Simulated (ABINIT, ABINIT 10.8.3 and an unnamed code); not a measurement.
## RbAsF6 (R-3): Bethe-Salpeter spectra with ABINIT

Wanted: excitons and ε₂ of RbAsF6 (R-3), with cost.

Main program and level: ABINIT 10.8.3 and the unnamed code; PBEsol and many-body steps on it, plane waves.

## 1. Starting point

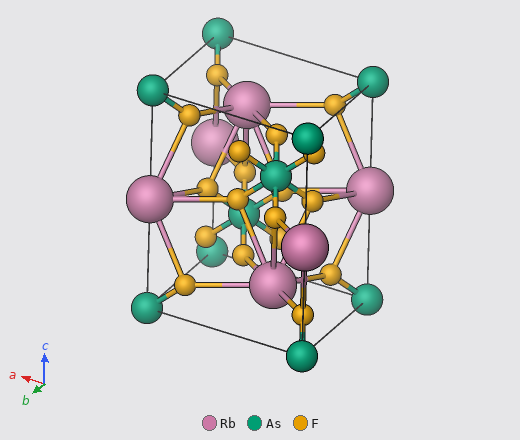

The cell as given, from a free direction (rubidium pink, arsenic teal, fluorine orange). This picture shows the conventional cell, with its axes. Bonds to atoms that aren't drawn are left out. Some periodic images of atoms are drawn too.

The cell and positions are those that the Materials Project relaxed with its own functionals (PBE, PBE+U or r2SCAN), kept fixed.

## 2. Empty states on the mesh, 2×2×2 mesh, 103 bands

This step: ABINIT 10.8.3; DFT, PBEsol, plane waves, norm-conserving pseudopotentials.

The sums over transitions need many empty states on a uniform mesh; this step solves for them.

run.abi reads:

```
acell 3*1.0 Angstrom
rprim 
  3.717458802479 2.146275840312 2.475880428600
  -3.717458802479 2.146275840312 2.475880428600
  0.000000000000 -4.292551680625 2.475880428600
ntypat 3
znucl 37 33 9
natom 8
typat 1 2 3 3 3 3 3 3
xred 
  0.500000000000 0.500000000000 0.500000000000
  0.000000000000 0.000000000000 0.000000000000
  0.077414800000 0.712012140000 0.799611640000
  0.799611640000 0.077414800000 0.712012140000
  0.287987860000 0.200388360000 0.922585200000
  0.200388360000 0.922585200000 0.287987860000
  0.922585200000 0.287987860000 0.200388360000
  0.712012140000 0.799611640000 0.077414800000
pp_dirpath "pseudos"
pseudos "Rb.upf, As.upf, F.upf"
ecut 44
ngkpt 2 2 2
nshiftk 1
shiftk 0 0 0
kptopt 1
chksymbreak 0
iscf -2
irdden 1
istwfk *1
nband 103
nbdbuf 8
tolwfr 1e-09
nstep 60
prtvol 0
indata_prefix "in"
outdata_prefix "out"
tmpdata_prefix "tmp"
```

On the command line:

```console
$ OMP_NUM_THREADS=1 mpirun -n 4 abinit run.abi > log
```

Numbers of over 12 decimals in the logs are rounded to 6 here.

Log:

```text
.Version 10.8.3 of ABINIT. v10.8.2 released Aug 2026.

 Symmetries : space group R-3 (#148); Bravais hR (rhombohedral)
[... echo of the input left out ...]
== DATASET  1 ==================================================================
-   mpi_nproc: 4, omp_nthreads: 1 (-1 if OMP is not activated)

--- !DatasetInfo
iteration_state: {dtset: 1, }
dimensions: {natom: 8, nkpt: 4, mband: 103, nsppol: 1, nspinor: 1, nspden: 1, mpw: 11192, }
cutoff_energies: {ecut:  44.0, pawecutdg:  -1.0, }
[...]
1.09202    1.09463    1.09463    1.10595    1.15519    1.15519    1.15707    1.17946
   1.17946    1.20240    1.20379    1.22878    1.22878    1.30604    1.32750    1.32750
   1.33084    1.33084    1.33994    1.35210    1.36486    1.36486    1.41578
 prteigrs : prtvol=0 or 1, do not print more k-points.

== END DATASET(S) ==============================================================
================================================================================

 -outvars: echo values of variables after computation  --------
            nband         103
             nkpt           4
          spgroup         148
 [... the other variables as echoed above ...]

 Calculation completed.
```

Run time: 44 s. Hardware: 4 MPI ranks of Arm Neoverse V1, shared host; peak memory 0.45 GiB.

This step gave:

* gap: 5.560 eV
* k of the valence top: 0, 0, 0
* k of the conduction bottom: 0, 0, 0
* least direct gap: 5.560 eV
* k points computed: 4
* lowest point of the top converged band, above the valence top: 36.72 eV

On this mesh the gap is 5.560 eV.

The density comes from a self-consistent run that is not shown.

## 3. Screening, 2×2×2 mesh, 95 bands, screening to 98 eV

The RPA dielectric matrix is built and inverted for each q.

This step: RPA screening on PBEsol, plane waves, norm-conserving pseudopotentials.

run.abi: that of step 2 with these lines changed.

```diff
@@ -26,10 +26,11 @@
 chksymbreak 0
-iscf -2
-irdden 1
 istwfk *1
-nband 103
-nbdbuf 8
-tolwfr 1e-09
-nstep 60
-prtvol 0
+occopt 1
+irdwfk 1
+optdriver 3
+nband 95
+ecuteps 3.6
+inclvkb 2
+awtr 1
+symchi 1
 indata_prefix "in"
```

Log:

```text
.Version 10.8.3 of ABINIT. v10.8.2 released Aug 2026.

 Symmetries : space group R-3 (#148); Bravais hR (rhombohedral)
[... echo of the input left out ...]
== DATASET  1 ==================================================================
-   mpi_nproc: 4, omp_nthreads: 1 (-1 if OMP is not activated)

--- !DatasetInfo
iteration_state: {dtset: 1, }
dimensions: {natom: 8, nkpt: 4, mband: 95, nsppol: 1, nspinor: 1, nspden: 1, mpw: 11192, }
cutoff_energies: {ecut:  44.0, pawecutdg:  -1.0, }
[...]
--------------------------------------------------------------------------------
[... chi0 elements left out ...]
 For q-point:  0.000010 0.000020 0.000030
  dielectric constant =   1.9791
  dielectric constant without local fields =   2.2021

  Average fulfillment of the sum rule on Im[epsilon] for q-point    1 :     26.92  [%]
[... wings left out ...]
  q-point number  2        q = ( 0.500000, 0.000000, 0.000000) [r.l.u.]
--------------------------------------------------------------------------------
[... chi0 elements left out ...]
  Average fulfillment of the sum rule on Im[epsilon] for q-point    2 :     32.37  [%]

 [... 2 further q-points ...]
```

The job ended after 36 s (4 MPI ranks; peak memory 1.4 GiB; 2.4 min of CPU time).

This step gave:

* ε∞ with local fields, on this mesh, along the program's q direction: 1.979
* the same without local fields: 2.202
* plasma frequency: 29.34 eV
* plane waves in the screening matrix: 249

Local fields lower ε∞ by 10 %. On a Γ-centred mesh this coarse the value itself is usually too large, while a short band sum pulls it down.

## 4. Self-energy, 2×2×2 mesh, 95 bands, screening to 98 eV

The self-energy is evaluated for the states that the input lists, and the levels follow from it, in one-shot runs by the linearised quasiparticle equation.

This step: G0W0 on PBEsol, plane waves, norm-conserving pseudopotentials.

run.abi: that of step 3 with these lines changed.

```diff
@@ -29,8 +29,15 @@
 irdwfk 1
-optdriver 3
+optdriver 4
 nband 95
+gwcalctyp 0
+ecutsigx 44
+symsigma 1
+nkptgw 1
+kptgw 
+  0.0000000000 0.0000000000 0.0000000000
+bdgw 
+  35 39
 ecuteps 3.6
-inclvkb 2
-awtr 1
-symchi 1
+irdscr 1
+ppmodel 1
 indata_prefix "in"
```

Log:

```text
.Version 10.8.3 of ABINIT. v10.8.2 released Aug 2026.

 Symmetries : space group R-3 (#148); Bravais hR (rhombohedral)
[... echo of the input left out ...]
== DATASET  1 ==================================================================
-   mpi_nproc: 4, omp_nthreads: 1 (-1 if OMP is not activated)

--- !DatasetInfo
iteration_state: {dtset: 1, }
dimensions: {natom: 8, nkpt: 4, mband: 95, nsppol: 1, nspinor: 1, nspden: 1, mpw: 11192, }
cutoff_energies: {ecut:  44.0, pawecutdg:  -1.0, }
[...]
37  -1.940 -23.030 -30.913   5.290   0.819  -0.221 -25.154  -2.124  -4.064
       38   3.620 -18.495 -13.499  -1.674   0.873  -0.145 -15.594   2.900   6.521
       39   8.148 -12.268  -7.202  -2.344   0.889  -0.125  -9.847   2.421  10.569

== END DATASET(S) ==============================================================
================================================================================

 -outvars: echo values of variables after computation  --------
           etotal      0.0000000000E+00
            nband          95
             nkpt           4
          spgroup         148
 [... the other variables as echoed above ...]

 Calculation completed.
```

It took 6.2 s on 4 MPI ranks; peak memory 0.94 GiB.

Numbers from this step:

```
G0W0 gap on the points computed              : 10.59 eV
starting gap on the mesh                     : 5.560 eV
k of the valence top                         : 0, 0, 0
k of the conduction bottom                   : 0, 0, 0
least direct G0W0 gap on the computed points : 10.59 eV
```

The gap on the mesh goes from 5.56 eV to 10.59 eV, a correction of +5.02 eV.

The gap opens by 5.025 eV; the next steps shift the empty bands rigidly by 5.025 eV.

## 5. Excitons

Optical absorption needs the electron-hole interaction, solved here in a basis of vertical transitions on the mesh.

This step: Bethe-Salpeter equation on PBEsol with a scissors shift, plane waves, norm-conserving pseudopotentials.

run.abi: that of step 4 with these lines changed.

```diff
@@ -29,15 +29,17 @@
 irdwfk 1
-optdriver 4
-nband 95
-gwcalctyp 0
-ecutsigx 44
-symsigma 1
-nkptgw 1
-kptgw 
-  0.0000000000 0.0000000000 0.0000000000
-bdgw 
-  35 39
+optdriver 99
+bs_calctype 1
+mbpt_sciss 5.025 eV
+bs_loband 21
+nband 39
+bs_exchange_term 1
+bs_coulomb_term 11
+bs_coupling 0
+bs_algorithm 1
+bs_freq_mesh 0 17 0.1 eV
+zcut 0.15 eV
 ecuteps 3.6
+ecutwfn 22
+inclvkb 2
 irdscr 1
-ppmodel 1
 indata_prefix "in"
```

Log:

```text
.Version 10.8.3 of ABINIT. v10.8.2 released Aug 2026.

 Symmetries : space group R-3 (#148); Bravais hR (rhombohedral)
[... echo of the input left out ...]
== DATASET  1 ==================================================================
-   mpi_nproc: 4, omp_nthreads: 1 (-1 if OMP is not activated)

--- !DatasetInfo
iteration_state: {dtset: 1, }
dimensions: {natom: 8, nkpt: 4, mband: 39, nsppol: 1, nspinor: 1, nspden: 1, mpw: 3976, }
cutoff_energies: {ecut:  22.0, pawecutdg:  -1.0, }
electrons: {nelect:   7.40000000E+01, charge:   0.00000000E+00, occopt:   1.00000000E+00, tsmear:   1.00000000E-02, }

 Exciton: Calculation of dielectric properties by solving the Bethe-Salpeter equation
 in frequency domain and reciprocal space on a transitions basis set.
 Based on a program developed by L. Reining, V. Olevano, F. Sottile,
 S. Albrecht, and G. Onida. Incorporated in ABINIT by M. Giantomassi.

.Using double precision arithmetic ; gwpc =  8

[... cell and pseudopotentials left out ...]
--------------------------------------------------------------------------------

 ==== K-mesh for the wavefunctions ====
 Number of points in the irreducible wedge :     4
[... list of points left out ...]
 Together with  6 symmetry operations and time-reversal symmetry
 yields     8 points in the full Brillouin Zone.

 ==== Q-mesh for the screening function ====
 Number of points in the irreducible wedge :     4
[... list of points left out ...]
 Together with  6 symmetry operations and time-reversal symmetry
 yields     8 points in the full Brillouin Zone.

 vcoul_init : cutoff-mode = AUXILIARY_FUNCTION
 q-points for optical limit:   1
     1)      0.000010    0.000020    0.000030
 setmesh: FFT mesh size selected  =    27x   27x   27
          total number of points  =        19683

 ==== Fundamental parameters for the solution of the Bethe-Salpeter equation: ====
 Algorithm: Direct diagonalization.
 Dimension of the v, W matrices,  npweps  = 249
 Cutoff for the wavefunctions,    npwwfn  = 3903
 Number of k-points in the IBZ,   nkibz   = 4
 Highest empty band included,     nband   = 39
 === Spin UP ===
 Number of resonant transitions          272
 Lowest occupied state                   21
 Highest occupied state                  37
 Lowest unoccupied state                 38
 Highest unoccupied state                39
 Minimum frequency [eV]           Emin    =   0.00
 Maximum frequency [eV]           Emax    =  17.00
 Frequency step [eV]              dE      =   0.10
 Lorentzian broadening [eV]       eta     =   0.15
 RPA L0 with KS energies and KS wavefunctions
 Scissors operator energy [eV] =          5.03
 Local fields effects (v term) included
 Excitonic effects (W term) included
 Full W_GG' included
 W is read from an external SCR file
 Resonant-only calculation (Hermitian case)

 Calculating epsilon_Macro(q-->0,w), along the following directions:
 q = (  1.463270  0.000000  0.000000) [r.l.u.]
 q = (  0.000000  1.463270  0.000000) [r.l.u.]
 q = (  0.000000  0.000000  1.463270) [r.l.u.]
 q = (  1.118060 -1.118060  0.000000) [r.l.u.]
 q = (  0.645512  0.645512 -1.291025) [r.l.u.]
 q = (  0.744644  0.744644  0.744644) [r.l.u.]
 Number of electrons calculated from density =   73.6345; Expected =   74.0000
 average of density, n =  0.092060
 r_s =    1.3739
 omega_plasma =   29.2679 [eV]

. Writing resonant excitonic Hamiltonian on file out_BSR; file size=   0.00 [Gb].
 Direct diagonalization of the resonant excitonic Hamiltonian, Matrix size= 272
. Using LAPACK sequential version.
 Excitonic eigenvalues in eV up to n=   32
   7.14945   7.26455   7.27090   7.89427   7.99880   8.00523   8.30919   8.31232
   8.48574   9.03252   9.17938   9.18252   9.28691   9.29093   9.34461   9.59419
   9.59516   9.63071   9.68999   9.69111   9.69917   9.72288   9.72326   9.85159
   9.88325   9.88727   9.89571   9.94693   9.94867   9.95113   9.96009   9.96959

 First excitonic eigenvalue=    7.15 [eV]
 Last  excitonic eigenvalue=   18.90 [eV]

 GW  direct gap      10.59  0.00 [eV]
 EXC direct gap       7.15  0.00 [eV]
 EXC binding energy   3.44  0.00 [eV]

 Excitonic eigenvalues up to the GW energy gap [eV]
  1 (  7.15  0.00)
  2 (  7.26  0.00)
  3 (  7.27  0.00)
  4 (  7.89  0.00)
  5 (  8.00  0.00)
  6 (  8.01  0.00)
[...]
53 ( 10.56  0.00)
 54 ( 10.56  0.00)
 55 ( 10.58  0.00)

 Macroscopic dielectric function:
 omega [eV] <KS_RPA_nlf>  <GW_RPA_nlf>  <BSE>
   0.0000   1.3480   0.0000   1.2239   0.0000   1.2725   0.0000
   0.1000   1.3480   0.0001   1.2239   0.0000   1.2725   0.0001
   0.2000   1.3482   0.0003   1.2239   0.0001   1.2726   0.0001
   0.3000   1.3484   0.0004   1.2240   0.0001   1.2727   0.0002
   0.4000   1.3487   0.0006   1.2241   0.0001   1.2728   0.0003
   0.5000   1.3491   0.0007   1.2242   0.0002   1.2730   0.0003
   0.6000   1.3497   0.0009   1.2243   0.0002   1.2733   0.0004
   0.7000   1.3503   0.0010   1.2244   0.0002   1.2736   0.0005
   0.8000   1.3510   0.0012   1.2246   0.0003   1.2739   0.0005
   0.9000   1.3518   0.0013   1.2248   0.0003   1.2743   0.0006

 Writing KS-RPA macroscopic dielectric function without local fields to file: out_RPA_NLF_MDF
 Writing GW-RPA macroscopic dielectric function without local fields to file: out_GW_NLF_MDF
 Writing EXC Macroscopic dielectric function to file: out_EXC_MDF

== END DATASET(S) ==============================================================
================================================================================

 -outvars: echo values of variables after computation  --------
           etotal      0.0000000000E+00
            nband          39
             nkpt           4
          spgroup         148
 [... the other variables as echoed above ...]

 Calculation completed.
```

Elapsed: 15 s, on 4 MPI ranks; peak memory 0.45 GiB.

Numbers from this step:

```
direct gap of the transition levels                            : 10.59 eV
transitions in the window                                      : 272
first strong exciton (over a fiftieth of the strongest listed) : 7.999 eV
lowest state                                                   : 7.149 eV
binding of the lowest state below the direct gap               : 3.436 eV
Coulomb term of one mesh cell                                  : 2.103 eV
```

The binding is 1.6 times the screened Coulomb term of one mesh cell (2.10 eV), so it is not shown settled.

The lowest state lies at 7.149 eV, 3.436 eV under the direct gap.

Lines within 3 meV are set at the lowest of them, and the highest group, which the list may cut short, is left out; lines within 3 meV are set at the lowest of them, and the highest group, which the list may cut short, is left out. Exciton lines, with heights relative to the strongest:

```tsv
position (eV)	oscillator strength, relative
7.149	0.1
7.264	0.4
7.271	0.5
7.894	0.1
7.999	4.2
8.005	4.7
8.309	89
8.312	89
8.486	100
9.033	0.1
9.179	0.0
9.182	0.2
9.287	0.0
9.291	0.0
```

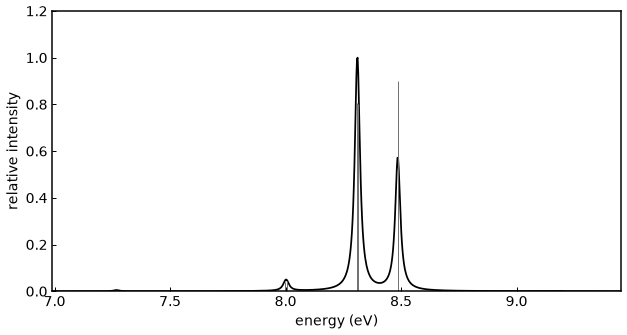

The exciton spectrum, broadened with Lorentzians of width 0.027 eV; bars mark the lines.

The ε₂ has structure finer than the step of the table below, so its rows give means over 1 eV, whole bins alone (the curve runs from 0 to 16.9 eV). Peaks (eV: height): BSE 8.3: 1.69, 12.4: 2.24, 13.4: 1.98, 14.4: 1.12; no electron-hole interaction 12.2: 1.01, 15.8: 2.87; Kohn-Sham, no shift 7.2: 1.02, 10.8: 2.93, 12.8: 0.683.

Mean over the three Cartesian directions of q; broadening 0.15 eV; transition window only. Limits: finite bands, cutoff and mesh; no spin-orbit coupling; coarse k mesh; exciton not shown settled in the k mesh. ε₂ against photon energy; means over each step:

```tsv
photon energy (eV)	BSE	no electron-hole interaction	Kohn-Sham, no shift
1	6.9e-4	3.4e-4	0.00148
2	0.00146	7.1e-4	0.00329
3	0.00246	0.00112	0.00610
4	0.00394	0.00163	0.0118
5	0.00653	0.00231	0.0323
6	0.0125	0.00322	0.372
7	0.0387	0.00465	0.745
8	0.677	0.00715	0.360
9	0.287	0.0125	0.0931
10	0.0816	0.0319	0.677
11	0.126	0.362	1.79
12	0.825	0.739	0.407
13	1.15	0.377	0.423
14	0.838	0.0916	0.0718
15	0.457	0.652	0.0451
16	0.323	1.81	0.0101
```

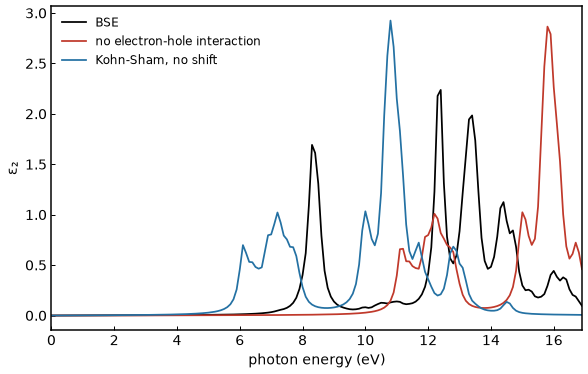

ε₂ against photon energy.

## 6. Triplet (no exchange term)

run.abi: that of step 5 with these lines changed.

```diff
@@ -32,5 +32,5 @@
 mbpt_sciss 5.025 eV
-bs_loband 21
+bs_loband 24
 nband 39
-bs_exchange_term 1
+bs_exchange_term 0
 bs_coulomb_term 11
@@ -38,3 +38,3 @@
 bs_algorithm 1
-bs_freq_mesh 0 17 0.1 eV
+bs_freq_mesh 0 15 0.1 eV
 zcut 0.15 eV
```

Log:

```text
.Version 10.8.3 of ABINIT. v10.8.2 released Aug 2026.

 Symmetries : space group R-3 (#148); Bravais hR (rhombohedral)
[... echo of the input left out ...]
== DATASET  1 ==================================================================
-   mpi_nproc: 4, omp_nthreads: 1 (-1 if OMP is not activated)

--- !DatasetInfo
iteration_state: {dtset: 1, }
dimensions: {natom: 8, nkpt: 4, mband: 39, nsppol: 1, nspinor: 1, nspden: 1, mpw: 3976, }
cutoff_energies: {ecut:  22.0, pawecutdg:  -1.0, }
electrons: {nelect:   7.40000000E+01, charge:   0.00000000E+00, occopt:   1.00000000E+00, tsmear:   1.00000000E-02, }

 Exciton: Calculation of dielectric properties by solving the Bethe-Salpeter equation
 in frequency domain and reciprocal space on a transitions basis set.
 Based on a program developed by L. Reining, V. Olevano, F. Sottile,
 S. Albrecht, and G. Onida. Incorporated in ABINIT by M. Giantomassi.

.Using double precision arithmetic ; gwpc =  8

[... cell and pseudopotentials left out ...]
--------------------------------------------------------------------------------

 ==== K-mesh for the wavefunctions ====
 Number of points in the irreducible wedge :     4
[... list of points left out ...]
 Together with  6 symmetry operations and time-reversal symmetry
 yields     8 points in the full Brillouin Zone.

 ==== Q-mesh for the screening function ====
 Number of points in the irreducible wedge :     4
[... list of points left out ...]
 Together with  6 symmetry operations and time-reversal symmetry
 yields     8 points in the full Brillouin Zone.

 vcoul_init : cutoff-mode = AUXILIARY_FUNCTION
 q-points for optical limit:   1
     1)      0.000010    0.000020    0.000030
 setmesh: FFT mesh size selected  =    27x   27x   27
          total number of points  =        19683

[...]
average of density, n =  0.092060
 r_s =    1.3739
 omega_plasma =   29.2679 [eV]

. Writing resonant excitonic Hamiltonian on file out_BSR; file size=   0.00 [Gb].
 Direct diagonalization of the resonant excitonic Hamiltonian, Matrix size= 224
. Using LAPACK sequential version.
 Excitonic eigenvalues in eV up to n=   32
   7.04146   7.16036   7.16622   7.80439   7.83271   7.83346   7.95944   7.96630
   8.01991   8.70169   8.70362   9.02970   9.11347   9.11591   9.25820   9.28320
   9.28814   9.60625   9.60727   9.63054   9.68484   9.68611   9.69692   9.70537
   9.70686   9.85060   9.87265   9.88754   9.89471   9.94656   9.94820   9.95125

 First excitonic eigenvalue=    7.04 [eV]
 Last  excitonic eigenvalue=   16.89 [eV]

 GW  direct gap      10.59  0.00 [eV]
 EXC direct gap       7.04  0.00 [eV]
 EXC binding energy   3.54  0.00 [eV]

 Excitonic eigenvalues up to the GW energy gap [eV]
  1 (  7.04  0.00)
  2 (  7.16  0.00)
  3 (  7.17  0.00)
[...]
55 ( 10.58  0.00)
 56 ( 10.58  0.00)

 Macroscopic dielectric function:
 omega [eV] <KS_RPA_nlf>  <GW_RPA_nlf>  <BSE>
   0.0000   1.2280   0.0000   1.1421   0.0000   1.1974   0.0000
   0.1000   1.2280   0.0001   1.1421   0.0000   1.1974   0.0001
   0.2000   1.2281   0.0002   1.1421   0.0000   1.1975   0.0001
[...]
0.8000   1.2303   0.0009   1.1426   0.0002   1.1990   0.0006
   0.9000   1.2310   0.0010   1.1428   0.0002   1.1994   0.0007

 Writing KS-RPA macroscopic dielectric function without local fields to file: out_RPA_NLF_MDF
 Writing GW-RPA macroscopic dielectric function without local fields to file: out_GW_NLF_MDF
 Writing EXC Macroscopic dielectric function to file: out_EXC_MDF

== END DATASET(S) ==============================================================
================================================================================

 -outvars: echo values of variables after computation  --------
           etotal      0.0000000000E+00
            nband          39
             nkpt           4
          spgroup         148
 [... the other variables as echoed above ...]

 Calculation completed.
```

Wall time 11 s (4 MPI ranks); peak memory 0.45 GiB.

The lowest triplet lies at 7.041 eV; without spin-orbit coupling triplets are dark, so no spectrum is read.

(Continued in part 2 of 3.)

[Paths, hosts, dates, memory and timing lines, banners, echoed tables and standing remarks are left out of the program output.]

[Logs are printed without paths, hosts, clocks, repeated set-up lines and the standing remarks that a program may print on its own settings, such as how far it seeks lower states.]

[Runs of the session that timed out or met a known fault of the program may be left out.]

[Hosts, paths, dates, database ids (printed as entryN), source tags and the programs' standing remarks are cut or masked in the printed files.]

[G0W0 gaps are taken among the corrected bands and points alone; a level outside them can change the order at an edge.]

[Where the unnamed code stands beside ABINIT at settings called matched, ABINIT's density can come from a denser mesh and the files from another edition; pairs whose starting gaps differed by over 0.03 eV were left out, so agreement reads better than it is.]
